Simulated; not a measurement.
# Band structure of Cu₂O

Cuprite (Cu₂O) (space group Pn3̄m, No. 224), with a = 4.223 Å. The bands below were taken from a PBEsol calculation by the program (a plane-wave cutoff of 420 eV and 5 × 5 × 5 k-points). Dots are the computed points. Zero is the top of the valence band.

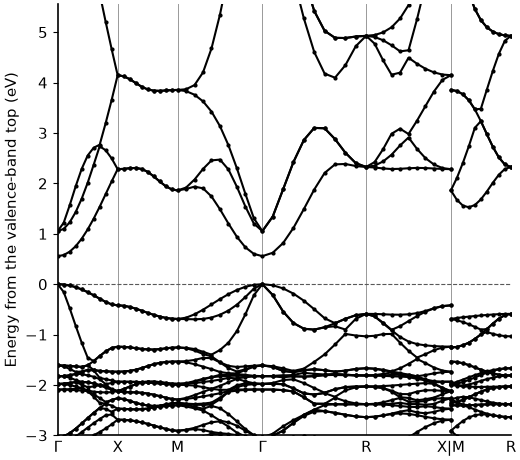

Both band edges lie at Γ on this path. The smallest gap on the path, 0.56 eV, is a vertical one to within 0.01 eV. Gaps from PBEsol tend to fall short of measured ones, often by a third or more.

Run time: 22 s on 4 threads of Arm Neoverse V2, shared host (SCF, optical response and bands, PBEsol, Cu2O, 6 atoms, k-mesh 5×5×5, cutoff 420 eV, dense mesh 6×6×6).
